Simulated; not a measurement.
# Monte Carlo for the magnet Li₂CoCl₄

Li₂CoCl₄ in the orthorhombic space group Cmmm, a = 7.238 Å, b = 9.831 Å and c = 3.589 Å. Exchange couplings were computed with PBEsol+U (a plane-wave cutoff of 420 eV and 3 × 6 × 8 k-points for the magnetic cell of 14 atoms), with U = 3.5 eV on Co d, in the antiferromagnetic state. A classical Heisenberg model with these couplings (pairs out to 7.2 Å, 576 spins in a periodic cell) was then sampled by Monte Carlo. The order parameter is 1 when all spins follow the pattern of the state that the couplings come from.

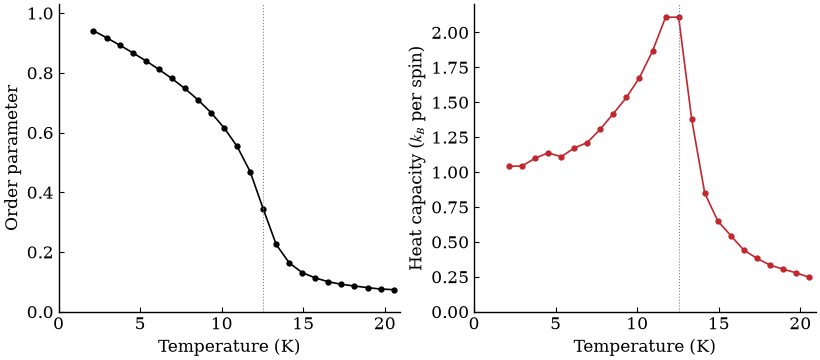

The heat capacity is highest at 13 K, and the order parameter falls through one half at 11 K. Mean-field theory with the same couplings gives 18 K, 42 % more: it leaves out fluctuations, and the small cell moves the peak down by a few per cent too. Above the transition the order parameter doesn't drop to zero, because the cell holds only 576 spins. The measured Néel temperature is about 6.8 K (arXiv:2307.06899), though the pattern of that order isn't compared here. The cell is a computed one from the Materials Project, not a measured one.

Measured cost: 12 min on 8 threads of Arm Neoverse V2, shared host (SCF, exchange couplings and bands, from a saved state, PBEsol+U, spin-polarised, Li2CoCl4, 14 atoms, k-mesh 3×6×8, cutoff 420 eV). The earlier runs whose files it reads are not counted.
